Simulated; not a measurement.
# Static equation of state of glassy Al2O3 (180 atoms)

Density of this cell: 3.03 g/cm³. The cell holds 180 atoms: 72 Al and 108 O. Cell: a = 12.808 Å, b = 12.538 Å, c = 12.549 Å, α = 90.2°, β = 88.7°, γ = 90.9°. The starting structure: 180 atoms (72 Al, 108 O) placed at random at 3.05 g/cm³, melted at 4500 K for 20 ps at fixed volume with the Morse and Coulomb pair potential with partial charges (Pedone, Malavasi, Menziani, Cormack and Segre, J. Phys. Chem. B 110, 11780 (2006)). Quenched from 4500 K to 300 K at 20 K/ps and fixed volume, held 5 ps. The starting density is a measured one.

Calculated with an electronic-structure code: Kohn-Sham DFT, PBE, PAW (set soft_2), plane waves; cutoff 420 eV, Γ point, gaussian smearing of 0.025 eV. Cell and atoms were relaxed first, to V0 = 11.191 Å³ an atom at a residual P0 = 0.003 GPa. The cell was then scaled evenly, and the atoms were relaxed at each volume.

```
volume (Å³/atom)  pressure (GPa)
          10.072           10.89
          10.520               ?
          10.856           2.901
          11.527          -2.603
          11.863          -5.434
```

**Question.** Fit the third-order Birch–Murnaghan equation to the rows given and interpolate to the withheld row.

**Working.**

Take the Eulerian strain f = ½[(V0/V)^(2/3) − 1] and the normalised pressure F = (P − P0) / [3f(1 + 2f)^(5/2)]. The third-order Birch–Murnaghan equation is then the line F = B0 + (3/2)B0(B′ − 4) f, so u = f and v = F.

```
      u = f  v = F (GPa)
  0.0363828      83.6746
  0.0102569      89.5144
-0.00975653      93.5534
 -0.0190506      104.845
```

With n = 4: mean u = 0.00445816, mean v = 92.8969, Σ(u − ū)² = 0.0018075, Σ(u − ū)(v − v̄) = -0.60426. Slope b = -0.60426 / 0.0018075 = -334.30; intercept a = v̄ − b ū = 94.387.

So B0 = a = 94.4 GPa and B′ = 4 + 2b/(3a) = 1.64. At the withheld volume f = 0.02106, F = a + b f = 87.35 GPa, and P = P0 + 3f(1 + 2f)^(5/2) F.

Prediction at 10.520: 6.120 GPa. The run gave 5.862 GPa, so the fit is high by 0.26 GPa (4.4 % of the value).

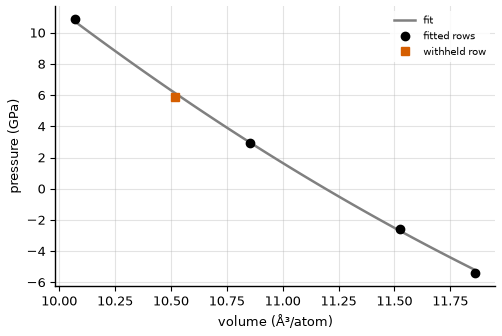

The fit, the rows that it rests on and the withheld row.

The series isn't one smooth equation of state: even a line fitted to all rows, the withheld one included, misses F by up to 4.0 %, the count of bonds changes along the series and an atom moves over 0.5 Å in some relaxation. B0 and B′ are then only the numbers of this fit, not moduli of the material. Among the rows given, the largest miss of the fit is at 11.863, by 0.21 GPa (1.3 % of the range of the table).

Limits: Static cells at zero temperature; the cell shape is held. The program notes that the SCF threshold of these relaxations is loose for the stress. The quench rate of 20 K/ps is many orders above laboratory rates, so the cell is likely richer in defects and strain than a real sample. The network of bonds at the start is that of the classical potential that made the cell, and needn't be the one that DFT or experiment would give. Only the Γ point is sampled, in a cell whose shortest periodic width is 13 Å.

Wall times in the study that this comes from, which may hold more runs than are used here (PBE, Al2O3, 180 atoms, k-mesh 1×1×1, cutoff 420 eV), all on 4 threads of Arm Neoverse N1, shared host:

| run | runs | wall time |
| --- | --- | --- |
| SCF and DOS | 1 | 1.9 min |
| relaxation of atoms | 5 | 7.8 to 11 min each |

[Logs are printed without paths, hosts, clocks, repeated set-up lines and the standing remarks that a program may print on its own settings, such as how far it seeks lower states.]

[Hosts, paths, dates, database ids (printed as entryN), source tags and the programs' standing remarks are cut or masked in the printed files.]
